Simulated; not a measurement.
# Single-point calculation, with input and output: Ca$_{2}$Te$_{3}$

System: Ca$_{2}$Te$_{3}$.
Method: RKS PBE0-d3bjatm/def2-mTZVP.

The geometry comes from this level: PBE-D4/def2-SVP.

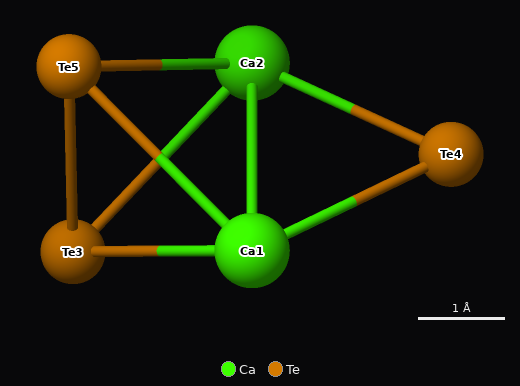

Figure 1. The input geometry (ball-and-stick view, seen at a tilt; atoms are numbered from 1 in the order of the input). Sticks mark near contacts. Bond lengths as drawn: Ca–Ca 3.39 Å, Ca–Te 2.88 to 3.07 Å and Te–Te 2.85 Å.

The input
```yaml
crystal:
  periodic: [false, false, false]
  atoms:
    - {symbol: Ca, position_ang: [-1.167292, -0.399346, -1.221701]}
    - {symbol: Ca, position_ang: [1.588527, 0.029959, 0.700333]}
    - {symbol: Te, position_ang: [-0.691777, 2.072999, 0.529629]}
    - {symbol: Te, position_ang: [1.494855, -1.305745, -1.851714]}
    - {symbol: Te, position_ang: [-1.224313, -0.397867, 1.843453]}
basis:
  gaussian: {orbitals: def2-mTZVP}
hamiltonian: {xc: {name: PBE0}, dispersion: d3bjatm}
scf: {omitted_lower_state_checks: [starts]}
```

Hardware: 4 threads of Intel Xeon @ 2.50GHz, 180 GiB of memory available, shared host.

Launched with:
```bash
dft run in.yaml --threads 4 --pin off --events-out ev --progress --plain --max-ram 4787MiB
```

Output
```
Functional definition: PBE0
  name "PBE0"
  cite "Adamo & Barone, J. Chem. Phys. 110, 6158 (1999) doi:10.1063/1.478522"
  cite "Perdew, Burke & Ernzerhof, Phys. Rev. Lett. 77, 3865 (1996) doi:10.1103/PhysRevLett.77.3865"
  parent pbe
  parameter a = 0.25
  parameter kappa = 0.804
  parameter beta = 0.06672455060314922
  exchange = (1 - a)*pbe_x(kappa = kappa, mu = beta*pi^2/3) + a*exact_x
  correlation = pbe_c(beta = beta)
these checks for a lower state are left out or cut short: starts
1844 factors; integrals over basis functions are off by at most 1.2e-4 eV
mean field evaluation 1: about -58752.1709 eV, gradient 2.4e1 eV
mean field evaluation 2: about -58750.4060 eV, gradient 3.5e1 eV
mean field evaluation 4: about -58754.4640 eV, gradient 2.7e0 eV
mean field evaluation 8: about -58754.7237 eV, gradient 8.4e-1 eV
mean field evaluation 16: about -58754.7262 eV, gradient 4.7e-4 eV
mean field -58754.72622560 eV, -2159.1963634070 hartree, gradient 2.4e-5 eV, S^2 0.000000; 0 other end points of the search recorded, 0 dependent functions left out
reference -58754.72625877 eV, -2159.1963646260 hartree; 56, 56 occupied and 108, 108 virtual orbitals, 1844 factors
Total energy: -58755.08139499 eV, -2159.2094156415 hartree
Checks for a lower state left out: starts
```

Results in brief

| quantity | value |
| --- | --- |
| outcome | converged |
| total energy | −58755.0814 eV |
| mean-field energy | −58754.7263 eV |
| dispersion energy | −0.3551 eV |
| SCF solution under orbital rotations | stable |
| wall time | 11 s (CPU time 33 s) |
| peak memory | 0.67 GiB |
